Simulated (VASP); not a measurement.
Consider HCN.

```
N C H
1.0
     4.63212    0.00000    0.00000
     0.00000    4.63212    0.00000
     0.00000    0.00000    4.31980
N C H
2 2 2
Direct
  0.00000 0.00000 0.27193
  0.50000 0.50000 0.77193
  0.00000 0.00000 0.00367
  0.50000 0.50000 0.50367
  0.00000 0.00000 0.75210
  0.50000 0.50000 0.25210
```

Space group I4mm; a structure from a database of computed crystals, not necessarily the ambient phase.

The calculation used VASP 6.6.1, Kohn-Sham DFT of a periodic cell, PBE, VASP PAW PBE potentials, gw, light.

What can the converged valence pseudo-density and electron localisation function tell about the bonding?

C–H (1.09 Å): the density is about 2.1 e/Å³ at the midpoint; the ELF peaks at about 1 between the atoms: an ordinary covalent bond to hydrogen.
C–N (1.16 Å): ρ at the midpoint is about 3.7 e/Å³; the ELF peaks at about 0.85 between the atoms (inside overlapping PAW spheres, so only a guide) (a short, multiple covalent bond).

Does the calculation make it a metal, or give it a gap?

It is gapped, with a Kohn–Sham gap of 6.8 eV on the k-point mesh (the band edges may lie off the mesh, which would make the gap smaller).

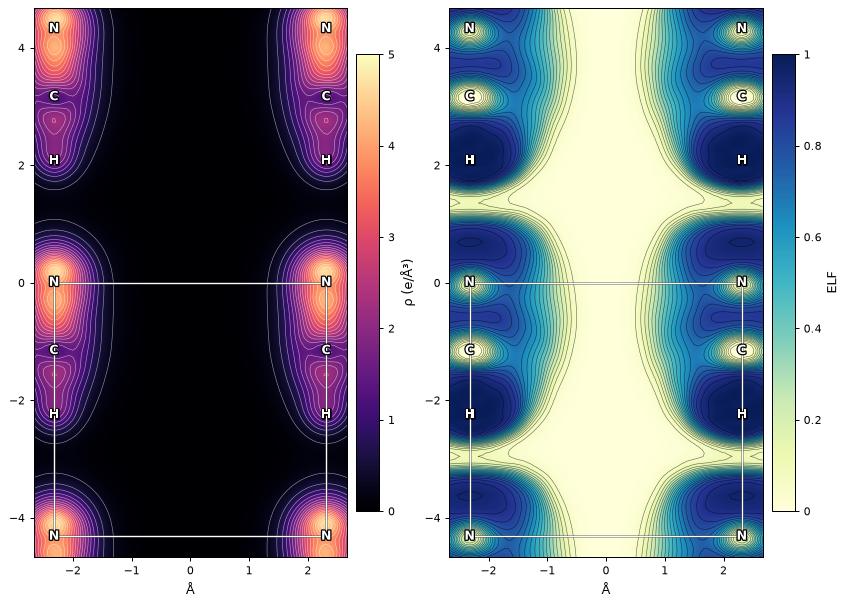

Computed valence pseudo-density and electron localisation function on the (100) plane of the conventional cell, in this order. 

The density is the valence pseudo-density of a PAW calculation; it isn't the true density close to the nuclei.

Cost: the PBE single point behind this (3 atoms in its input) took 7 s of wall time on one MPI rank of Intel Xeon Platinum 8488C (Sapphire Rapids). The command was `mpirun -np 1 vasp_std > vasp.out`. The host was shared, so the time is rough.
